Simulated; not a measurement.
## Ge2Sb2Te5 (P-3m1): G0W0 under other settings

A base run on Ge2Sb2Te5 (P-3m1), then changed inputs.

Calculated with an electronic-structure code; G0W0 on PBE, plane waves, PAW; PAW set soft_1.

### 1. Starting point

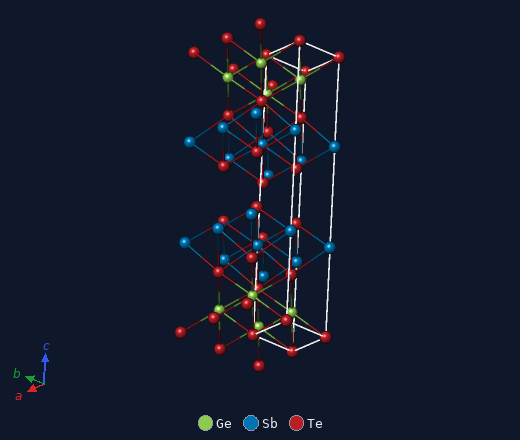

Start, viewed from a free direction; germanium green, antimony blue, tellurium red. 2×2×1 cells are drawn. Bonds to atoms that aren't drawn are left out. Some periodic images of atoms are drawn too.

The cell and positions are those that the Materials Project relaxed with its own functionals (PBE, PBE+U or r2SCAN), kept fixed. Spin-orbit coupling is left out unless a step names it.

### 2. The base run: 6×6×1 mesh, 620 empty bands, screening to 100 eV, PAW set soft_1 files

G0W0 replaces the xc potential by the self-energy, built once from these orbitals. Only a window of levels is corrected, while the sums run over the empty bands that the input names. This step takes PAW set soft_1 files.

Input file input.yaml:

```yaml
crystal:
  lattice:
    - [4.2940644248, 0.0, 0.0]
    - [-2.1470322124, 3.7187688774, 0.0]
    - [0.0, 0.0, 17.101346]
  atoms:
    - { symbol: Ge, position: [0.33333333, 0.66666667, 0.897105] }
    - { symbol: Ge, position: [0.66666667, 0.33333333, 0.102895] }
    - { symbol: Sb, position: [0.0, 0.0, 0.679932] }
    - { symbol: Sb, position: [0.0, 0.0, 0.320068] }
    - { symbol: Te, position: [0.0, 0.0, 0.0] }
    - { symbol: Te, position: [0.66666667, 0.33333333, 0.798458] }
    - { symbol: Te, position: [0.33333333, 0.66666667, 0.201542] }
    - { symbol: Te, position: [0.33333333, 0.66666667, 0.580108] }
    - { symbol: Te, position: [0.66666667, 0.33333333, 0.419892] }
kpoints:
  mp_grid: { grid: [6, 6, 1] }
hamiltonian:
  xc: pbe
  pseudopotentials: { kind: paw, paw: { folder: soft_1 } }
scf:
  occupations: { method: fixed }
gw:
  n_empty_bands: 620
  ecut_chi: 100
  qp_bands: [v3, c3]
  qp_kpoints: band_edges
  screening: { model: contour_deformation }
```

On the command line:

```
$ dft run input.yaml --threads 2 --pin off --max-ram 92160MiB --backend cuda --events-out ev --progress --plain --runs-dir out --devices 1 --max-vram 13GiB
```

Numbers of over 12 decimals in the logs are rounded to 6 here.

What it wrote:

```text
GPUs: using 1 of 1 available (devices: 1).
Engine: dft, x86_64-unknown-linux-gnu
Pseudopotentials: kind: paw
Pseudopotential: Ge, paw, valence charge 14, recommended cutoff 420 eV (normal), soft_1/Ge.paw
Pseudopotential: Sb, paw, valence charge 15, recommended cutoff 420 eV (normal), soft_1/Sb.paw
Pseudopotential: Te, paw, valence charge 16, recommended cutoff 420 eV (normal), soft_1/Te.paw
Functional definition: PBE
  parameter kappa = 0.804
  parameter beta = 0.066725
  exchange = pbe_x(kappa = kappa, mu = beta*pi^2/3)
  correlation = pbe_c(beta = beta)
device memory: the entry about to start is reckoned to put 3.2 GiB on a device that reports 37.3 GiB free (of which the cap on the GPU budget leaves the run 13.0 GiB)
GPU FFT provider: cuFFT
GPU libraries: cuBLAS 13.8.2, cuFFT 12.4.0, cuSOLVER 12.3.4
Crystal: 9 atoms, lattice volume = 273.085 Å³
Basis set: ecut = 420 eV, 5295 PW (Γ)
Bands: 83, of which v1, the nominal top of the filled ones, is band 69 counted from 1 (68 counted from 0)
Symmetry: 12 space group operations
Space group: P-3m1 (ITA 164), of the structure as read, at distance tolerance 6.5e-5 Å
k-points: 7 of 36
Non-local potential: Ge, projectors of the file, l = 0: 2, l = 1: 2, l = 2: 3, l = 3: 1
Non-local potential: Sb, projectors of the file, l = 0: 2, l = 1: 2, l = 2: 2, l = 3: 1
Non-local potential: Te, projectors of the file, l = 0: 2, l = 1: 2, l = 2: 2, l = 3: 1
PAW form: soft (Blöchl's): semilocal exchange-correlation on the pseudo side does not see the compensation charge
PAW one-centre angular grid: Ge, 590 points (default); XC on 64 Gauss nodes
PAW one-centre angular grid: Sb, 590 points (default); XC on 64 Gauss nodes
PAW one-centre angular grid: Te, 590 points (default); XC on 64 Gauss nodes
Initial density: superposition of atomic densities (chi_scale 0.1, normalization cell, long waves kept (reshape's long-wave potential 0.31 eV rms))
Initial wavefunctions: pseudopotential atomic-orbital guess
GPU buffer pool allocated for 108000 grid points (all kernels)
GPU transforms: local potential and band sums: pruned to the plane-wave sphere, on 30×30×120
Functional: x = pbe(κ = 0.804, μ = 0.219515), c = pbe(β = 0.066725)
SCF iter   1: F=—  HF=-56460.932716 eV  |F-HF|=—  |Δ(HF+E_count)|=         —  Δρ=1.54e-2  dr2=1.05e1  ethr=3.10e-3  ⟨swp⟩=4.9  Hψ=1861  notcnv=0  defer=80
preconditioner: auto → Resta (q_TF=auto, 2.435 Å⁻¹)  ε∞=4.6  [insulator: Δε(μ)=0.115 eV  Ē_g=8.223 eV  n_scr=66 (ndim 8)  ℏωp=15.6 eV  f_vac=0.005  ε∞_Penn≈4.6]
SCF iter   2: F=—  HF=-56461.185860 eV  |F-HF|=—  |Δ(HF+E_count)|=   2.53e-1  Δρ=1.53e-2  dr2=1.73e1  ethr=3.10e-3  ⟨swp⟩=3.0  Hψ=761  notcnv=0  defer=71
[...]
E_xc         = -953.609457
  E_vxc        = -820.491784  (∫ρ·V_xc dr)
  E_paw        = -36448.575561  (= ΣΔE_a)
  E_vpaw       = -3239.112593  (= ΣTr[D̂ρ^β])
  E_aug_tail   = 0.000745  (compensation charges beyond the density's cutoff)
  E_ewald      = -13595.634202
  E_smearing   = -0.000000  (= −TS)
  E_closure    = 0.000000  (closes the sum)
  Σ components = -56460.360881   (vs F -56460.360881, Δ=0.00e0)
--- Band table (eV; the first three rows and the last of 7) ---
  k-point 0: bands = [... 65 lower, 7.9629, 8.0884, 8.3973, 9.2318, 9.5063, 9.5063, 9.5514, 10.1500, ... 10 higher]
  k-point 1: bands = [... 65 lower, 7.9096, 8.1649, 8.5658, 9.0021, 9.7827, 9.8254, 10.3519, 10.4302, ... 10 higher]
  k-point 2: bands = [... 65 lower, 7.3755, 7.8749, 8.0577, 8.4474, 10.0894, 10.1562, 10.5569, 10.7322, ... 10 higher]
  k-point 6: bands = [... 65 lower, 6.9058, 8.4562, 8.4562, 8.5653, 9.9321, 9.9321, 10.1759, 11.9024, ... 10 higher]
--- G₀W₀: contour deformation, 8 samples at zero and on the imaginary axis and 1 off it, 36 q-points, 620 empty bands' worth ---
  eigenvalues of the whole cell's RPA ε∞ on this k-mesh (on a slab, of 1 + 4πα/V) = 59.4171, 213.9455, 213.9455; static W/v taken at q = 0 is 0.007204
  bands read: the sum over 689 bands ends inside a degenerate multiplet in 1 slot, whose members it reads at an even weight; the widest, k=0: bands 689 to 690 (counted from 1) at 1/2 each
  gw.qp_kpoints: band_edges: 5 of 7 stored k-points solved, in 1 pass; an edge of the gap read off the rows below is read off those points alone
    valence top: of the k-points left out ik 2 came nearest to being solved in a further pass, in band 69 (counted from 1, as in the quasiparticle table): it holds the edge there only if its correction is more favourable than any solved in that band by at least 0.784 eV; those differ by 0.062 eV
    conduction bottom: of the k-points left out ik 2 came nearest to being solved in a further pass, in band 70 (counted from 1, as in the quasiparticle table): it holds the edge there only if its correction is more favourable than any solved in that band by at least 0.583 eV; those differ by 0.061 eV
    ik  band        ε_KS         Σx   Σc(E_QP)       V_xc       Z   E_QP_lin       E_QP  E_QP is
     0    67      8.0884   -14.3311     0.0705   -14.1373  0.7396     7.9643     7.9651  root
     0    68      8.3973   -14.3874     0.2532   -13.9764  0.7389     8.2379     8.2395  root
     0    69      9.2318   -14.4066    -0.0413   -14.2909  0.7418     9.0734     9.0749  root
     0    70      9.5063    -9.7141    -2.9002   -12.5162  0.7415     9.4086     9.4082  root
     0    71      9.5063    -9.7141    -2.9002   -12.5162  0.7415     9.4086     9.4082  root
     0    72      9.5514    -9.4169    -3.2618   -12.6244  0.7510     9.4973     9.4971  root
     1    67      8.1649   -15.3179     1.1297   -13.9314  0.7290     7.8975     7.9081  root
     1    68      8.5658   -15.2789     0.6585   -14.4269  0.7354     8.3693     8.3722  root
[...]
6    69      8.5653   -15.0921     0.6791   -14.1938  0.7363     8.3415     8.3461  root
     6    70      9.9321    -9.4197    -3.2942   -12.6519  0.7408     9.8703     9.8701  root
     6    71      9.9321    -9.4197    -3.2942   -12.6519  0.7408     9.8703     9.8701  root
     6    72     10.1759    -9.4592    -3.3610   -12.7633  0.7377    10.1192    10.1189  root
[key lines of the parts left out:]
SCF converged after 11 iterations
Free energy (F): -56460.360881 eV
Fermi energy:    9.231845 eV
```

Elapsed: 40 s, on 1 × NVIDIA H100 80GB HBM3 (shared by 6 runs) with 2 threads of AMD EPYC 7R13 (Zen 3), shared host; peak memory 2.2 GiB.

In the SCF lines HF is the Harris–Foulkes energy and dr2 the Hartree energy of the density residual, in eV; the loop may stop once dr2 is under the threshold and the program's other checks hold. Hψ counts applications of the Hamiltonian.

Numbers from this step:

```yaml
bands_summed: 689
rpa_eps_infinity_on_this_mesh_eigenvalues: 59.42, 213.9, 213.9
plane_waves_in_the_screening_matrix: 639
q_points_in_the_mesh: 36
g0w0_gap_on_the_mesh: 0.3333 eV
k_of_the_valence_top: 0, 0, 0
k_of_the_conduction_bottom: 0, 0, 0
starting_gap_on_the_mesh: 0.2744 eV
z_at_the_valence_top: 0.7418
z_at_the_conduction_bottom: 0.7415
least_direct_g0w0_gap_on_the_computed_points: 0.3333 eV
```

The gap on the mesh goes from 0.27 eV to 0.33 eV, a correction of +0.06 eV. Between the two edge states, bare exchange in place of the xc potential would open the gap by 2.92 eV, and correlation takes back 2.86 eV.

### 3. Variant: larger pair-density box

Changes to input.yaml since step 2:

```diff
@@ -28 +28,2 @@
   screening: { model: contour_deformation }
+  ecutfock_ratio: 2
```

What it wrote:

```text
GPUs: using 1 of 1 available (devices: 1).
[...]
GPU FFT provider: cuFFT
GPU libraries: cuBLAS 13.8.2, cuFFT 12.4.0, cuSOLVER 12.3.4
Crystal: 9 atoms, lattice volume = 273.085 Å³
Basis set: ecut = 420 eV, 5295 PW (Γ)
Bands: 83, of which v1, the nominal top of the filled ones, is band 69 counted from 1 (68 counted from 0)
[... 1 set-up line as in the run before ...]
[...]
k-points: 7 of 36
[...]
GPU buffer pool allocated for 108000 grid points (all kernels)
[...]
SCF iter   1: F=—  HF=-56460.932716 eV  |F-HF|=—  |Δ(HF+E_count)|=         —  Δρ=1.54e-2  dr2=1.05e1  ethr=3.10e-3  ⟨swp⟩=4.9  Hψ=1861  notcnv=0  defer=80
[...]
SCF iter  11: F=-56460.360881 eV  HF=-56460.360881 eV  |F-HF|=1.31e-8  |Δ(HF+E_count)|=   1.31e-7  Δρ=1.39e-6  dr2=8.37e-9  ethr=7.25e-11  ⟨swp⟩=13.0  Hψ=2714  notcnv=0
SCF 1 converged in 11 iterations: F = -56460.360881 eV  dr2 = 8.37e-9
[...]
NSCF: frozen V_eff on 7 k-points
[...]
G₀W₀ screening: q 1/7
[... further progress lines ...]
[...]
SCF converged after 11 iterations
Free energy (F): -56460.360881 eV
[...]
Internal energy: -56460.360881 eV  (E = F + TS)
E sigma→0 (E₀):  -56460.360881 eV
Fermi energy:    9.231845 eV
[...]
--- Band table (eV; the first three rows and the last of 7) ---
  k-point 0: bands = [... 65 lower, 7.9629, 8.0884, 8.3973, 9.2318, 9.5063, 9.5063, 9.5514, 10.1500, ... 10 higher]
  k-point 1: bands = [... 65 lower, 7.9096, 8.1649, 8.5658, 9.0021, 9.7827, 9.8254, 10.3519, 10.4302, ... 10 higher]
  k-point 2: bands = [... 65 lower, 7.3755, 7.8749, 8.0577, 8.4474, 10.0894, 10.1562, 10.5569, 10.7322, ... 10 higher]
  k-point 6: bands = [... 65 lower, 6.9058, 8.4562, 8.4562, 8.5653, 9.9321, 9.9321, 10.1759, 11.9024, ... 10 higher]
[...]
0    67      8.0884   -14.3311     0.0705   -14.1373  0.7396     7.9643     7.9651  root
     0    68      8.3973   -14.3874     0.2532   -13.9764  0.7389     8.2379     8.2395  root
     0    69      9.2318   -14.4066    -0.0413   -14.2909  0.7418     9.0734     9.0749  root
     0    70      9.5063    -9.7141    -2.9002   -12.5162  0.7415     9.4086     9.4082  root
     0    71      9.5063    -9.7141    -2.9002   -12.5162  0.7415     9.4086     9.4082  root
     0    72      9.5514    -9.4169    -3.2618   -12.6244  0.7510     9.4973     9.4971  root
     1    67      8.1649   -15.3179     1.1297   -13.9314  0.7290     7.8975     7.9081  root
     1    68      8.5658   -15.2789     0.6585   -14.4269  0.7354     8.3693     8.3722  root
[...]
6    69      8.5653   -15.0921     0.6791   -14.1938  0.7363     8.3415     8.3461  root
     6    70      9.9321    -9.4197    -3.2942   -12.6519  0.7408     9.8703     9.8701  root
     6    71      9.9321    -9.4197    -3.2942   -12.6519  0.7408     9.8703     9.8701  root
     6    72     10.1759    -9.4592    -3.3610   -12.7633  0.7377    10.1192    10.1189  root
```

The job ended after 44 s (1 × NVIDIA H100 80GB HBM3 (shared by 6 runs) with 2 threads; peak memory 2.2 GiB; 62 s of CPU time).

The G0W0 gap on the mesh is 0.333 eV.

Against the base:

```tsv
setting	base	variant
ecutfock ratio	-	2
```

```tsv
quantity	variant	base
starting gap on the mesh	0.274	0.274
G0W0 gap on the mesh	0.333	0.333
least direct G0W0 gap on the computed points	0.333	0.333
Z at the valence top	0.742	0.742
Z at the conduction bottom	0.741	0.741
```

### 4. Variant: all filled levels at the zone centre

Changes to input.yaml since step 3:

```diff
@@ -25,5 +25,4 @@
   ecut_chi: 100
-  qp_bands: [v3, c3]
-  qp_kpoints: band_edges
+  qp_bands: [lowest, c2]
+  qp_kpoints: [[0, 0, 0]]
   screening: { model: contour_deformation }
-  ecutfock_ratio: 2
```

What it wrote:

```text
GPUs: using 1 of 1 available (devices: 1).
[...]
GPU FFT provider: cuFFT
GPU libraries: cuBLAS 13.8.2, cuFFT 12.4.0, cuSOLVER 12.3.4
Crystal: 9 atoms, lattice volume = 273.085 Å³
Basis set: ecut = 420 eV, 5295 PW (Γ)
Bands: 83, of which v1, the nominal top of the filled ones, is band 69 counted from 1 (68 counted from 0)
[... 1 set-up line as in the run before ...]
[...]
k-points: 7 of 36
[...]
GPU buffer pool allocated for 108000 grid points (all kernels)
[...]
SCF iter   1: F=—  HF=-56460.932716 eV  |F-HF|=—  |Δ(HF+E_count)|=         —  Δρ=1.54e-2  dr2=1.05e1  ethr=3.10e-3  ⟨swp⟩=4.9  Hψ=1861  notcnv=0  defer=80
[...]
SCF iter  11: F=-56460.360881 eV  HF=-56460.360881 eV  |F-HF|=1.31e-8  |Δ(HF+E_count)|=   1.31e-7  Δρ=1.39e-6  dr2=8.37e-9  ethr=7.25e-11  ⟨swp⟩=13.0  Hψ=2714  notcnv=0
SCF 1 converged in 11 iterations: F = -56460.360881 eV  dr2 = 8.37e-9
[...]
G₀W₀ screening: q 1/7
[... further progress lines ...]
[...]
SCF converged after 11 iterations
Free energy (F): -56460.360881 eV
[...]
Internal energy: -56460.360881 eV  (E = F + TS)
E sigma→0 (E₀):  -56460.360881 eV
Fermi energy:    9.231845 eV
[...]
--- Band table (eV; the first three rows and the last of 7) ---
  k-point 0: bands = [... 65 lower, 7.9629, 8.0884, 8.3973, 9.2318, 9.5063, 9.5063, 9.5514, 10.1500, ... 10 higher]
  k-point 1: bands = [... 65 lower, 7.9096, 8.1649, 8.5658, 9.0021, 9.7827, 9.8254, 10.3519, 10.4302, ... 10 higher]
[...]
0     4    -27.8925   -52.0478     9.3793   -40.8948  0.6045   -29.8654   -29.6662  root ?
     0     5    -27.8865   -52.0521     9.3722   -40.8985  0.6041   -29.8600   -29.6679  root ?
     0     6    -27.8865   -52.0521     9.3722   -40.8985  0.6041   -29.8600   -29.6679  root ?
     0     7    -27.8832   -52.0667     9.3723   -40.9053  0.6044   -29.8634   -29.6722  root ?
     0     8    -27.8832   -52.0667     9.3723   -40.9053  0.6044   -29.8634   -29.6722  root ?
[...]
0    45    -15.7411   -62.4585    11.9114   -47.4575  0.6191   -19.0448   -18.8308  root ?
     0    46     -3.9193   -20.7849     6.8078   -14.0235  0.5849    -3.8728    -3.8728  root ?
     0    47     -3.6436   -20.7305     6.6146   -14.1205  0.5860    -3.6390    -3.6390  root ?
     0    48     -3.3085   -20.7654     6.5753   -14.1744  0.5963    -3.3243    -3.3241  root ?
     0    49     -2.5304   -20.9713     6.0695   -14.8437  0.6252    -2.5886    -2.5885  root
     0    50     -2.2133   -21.1365     5.9428   -15.0945  0.6439    -2.3130    -2.3125  root
     0    51      0.5825   -18.9630     4.5633   -14.3017  0.6557     0.4839     0.4845  root
     0    52      0.6517   -19.3223     4.3276   -14.8631  0.6822     0.5192     0.5201  root
     0    53      2.3047   -19.5758     3.3814   -16.1379  0.6879     2.2481     2.2482  root
     0    54      3.3486   -18.8717     2.9255   -15.8984  0.6968     3.3008     3.3009  root
     0    55      6.5352   -15.5059     1.7584   -13.5426  0.6980     6.3271     6.3303  root
     0    56      7.1202   -15.4172     1.5968   -13.5615  0.7081     6.8502     6.8613  root
[...]
0    68      8.3973   -14.3874     0.2532   -13.9764  0.7389     8.2379     8.2395  root
     0    69      9.2318   -14.4066    -0.0413   -14.2909  0.7418     9.0734     9.0749  root
     0    70      9.5063    -9.7141    -2.9002   -12.5162  0.7415     9.4086     9.4082  root
     0    71      9.5063    -9.7141    -2.9002   -12.5162  0.7415     9.4086     9.4082  root
```

The job ended after 43 s (1 × NVIDIA H100 80GB HBM3 (shared by 6 runs) with 2 threads; peak memory 2 GiB; 55 s of CPU time).

Absolute levels on the run's own zero. QP, by row, the first 40 of 71 rows:

```tsv
k index	band	KS (eV)	Sigma_x (eV)	Sigma_c (eV)	Vxc (eV)	Z	QP linearised (eV)	QP (eV)	source	doubts
0	1	-27.89	-52.05	9.382	-40.89	0.6046	-29.87	-29.67	root	energies_apart
0	2	-27.89	-52.05	9.382	-40.89	0.6046	-29.87	-29.67	root	energies_apart
0	3	-27.89	-52.05	9.379	-40.89	0.6045	-29.87	-29.67	root	energies_apart
0	4	-27.89	-52.05	9.379	-40.89	0.6045	-29.87	-29.67	root	energies_apart
0	5	-27.89	-52.05	9.372	-40.9	0.6041	-29.86	-29.67	root	energies_apart
0	6	-27.89	-52.05	9.372	-40.9	0.6041	-29.86	-29.67	root	energies_apart
0	7	-27.88	-52.07	9.372	-40.91	0.6044	-29.86	-29.67	root	energies_apart
0	8	-27.88	-52.07	9.372	-40.91	0.6044	-29.86	-29.67	root	energies_apart
0	9	-27.88	-52.05	9.368	-40.9	0.6029	-29.85	-29.67	root	energies_apart
0	10	-27.88	-52.05	9.367	-40.9	0.6031	-29.85	-29.67	root	energies_apart
0	11	-27.67	-52.04	9.203	-40.89	0.6358	-29.79	-29.62	root	energies_apart
0	12	-27.67	-52.04	9.203	-40.89	0.6358	-29.79	-29.62	root	energies_apart
0	13	-27.66	-52.06	9.21	-40.89	0.6371	-29.8	-29.62	root	energies_apart
0	14	-27.66	-52.06	9.21	-40.89	0.6371	-29.8	-29.62	root	energies_apart
0	15	-27.66	-52.06	9.21	-40.89	0.6371	-29.8	-29.62	root	energies_apart
0	16	-27.66	-52.06	9.21	-40.89	0.6371	-29.8	-29.62	root	energies_apart
0	17	-27.65	-52.05	9.207	-40.9	0.6366	-29.77	-29.6	root	energies_apart
0	18	-27.65	-52.05	9.207	-40.9	0.6366	-29.77	-29.6	root	energies_apart
0	19	-27.65	-52.05	9.207	-40.9	0.6366	-29.77	-29.6	root	energies_apart
0	20	-27.65	-52.05	9.207	-40.9	0.6366	-29.77	-29.6	root	energies_apart
0	21	-27.55	-52.06	9.229	-40.89	0.6374	-29.68	-29.49	root	energies_apart
0	22	-27.55	-52.06	9.229	-40.89	0.6374	-29.68	-29.49	root	energies_apart
0	23	-27.55	-52.05	9.223	-40.9	0.6352	-29.66	-29.48	root	energies_apart
0	24	-27.55	-52.05	9.223	-40.9	0.6359	-29.66	-29.48	root	energies_apart
0	25	-27.55	-52.05	9.223	-40.9	0.6359	-29.66	-29.48	root	energies_apart
0	26	-20.49	-48.84	8.536	-38.46	0.6399	-22.49	-22.33	root	energies_apart
0	27	-20.49	-48.84	8.536	-38.46	0.6399	-22.49	-22.33	root	energies_apart
0	28	-20.49	-48.84	8.536	-38.46	0.6399	-22.49	-22.33	root	energies_apart
0	29	-20.49	-48.84	8.536	-38.46	0.6399	-22.49	-22.33	root	energies_apart
0	30	-20.48	-48.83	8.524	-38.47	0.6401	-22.49	-22.32	root	energies_apart
0	31	-20.48	-48.83	8.524	-38.47	0.6401	-22.49	-22.32	root	energies_apart
0	32	-20.48	-48.86	8.54	-38.47	0.6414	-22.5	-22.33	root	energies_apart
0	33	-20.48	-48.86	8.54	-38.47	0.6414	-22.5	-22.33	root	energies_apart
0	34	-20.48	-48.86	8.54	-38.47	0.6414	-22.5	-22.33	root	energies_apart
0	35	-20.48	-48.86	8.54	-38.47	0.6414	-22.5	-22.33	root	energies_apart
0	36	-15.75	-62.46	11.93	-47.43	0.6194	-19.06	-18.84	root	energies_apart
0	37	-15.75	-62.46	11.93	-47.43	0.6194	-19.06	-18.84	root	energies_apart
0	38	-15.75	-62.47	11.93	-47.44	0.6201	-19.06	-18.84	root	energies_apart
0	39	-15.75	-62.47	11.93	-47.44	0.6201	-19.06	-18.84	root	energies_apart
0	40	-15.74	-62.45	11.91	-47.45	0.6191	-19.04	-18.83	root	energies_apart
```

Against the base:

```tsv
setting	base	variant
levels asked	v3 to c3	lowest to c2
points asked	band edges	[[0, 0, 0]]
```

### 5. Results

- base: 0.33 eV, 40 s
- larger pair-density box: 0.33 eV, 44 s
- all filled levels at the zone centre: direct gap at the listed points 0.33 eV, 43 s

In words: Larger pair-density box: the gap moves by +0.00 eV. All filled levels at the zone centre: only the listed points were computed; the least direct gap there is 0.33 eV, with levels asked and points asked changed against the base. All runs here use a coarse mesh and modest cutoffs; they test settings and are not final values. The 6×6×1 mesh is coarse for this cell (its supercell is 17 Å along the shortest edge). The RPA ε∞ on it, from the PBE start, is 59.42 and 213.95; such meshes misread the long-range screening, most where the gap is narrow. With atoms this heavy and so narrow a gap, spin-orbit coupling can invert the bands. These scalar-relativistic gaps are then model values, not to be set against experiment, and a spin-orbit change taken from DFT can't simply be added. On this mesh the RPA ε∞ passes 90, more than nearly any semiconductor shows; a coarse mesh does this where one point with a narrow direct gap carries much weight. The screening is then too strong, and the G0W0 gap should not be taken as the material's.

[Paths, hosts, dates, memory and timing lines, banners, echoed tables and standing remarks are left out of the program output.]

[Logs are printed without paths, hosts, clocks, repeated set-up lines and the standing remarks that a program may print on its own settings, such as how far it seeks lower states.]

[Runs of the session that timed out or met a known fault of the program may be left out.]

[Cells called generated may have been cut or substituted from an entry of the Crystallography Open Database or the Materials Project.]

[Hosts, paths, dates, database ids (printed as entryN), source tags and the programs' standing remarks are cut or masked in the printed files.]
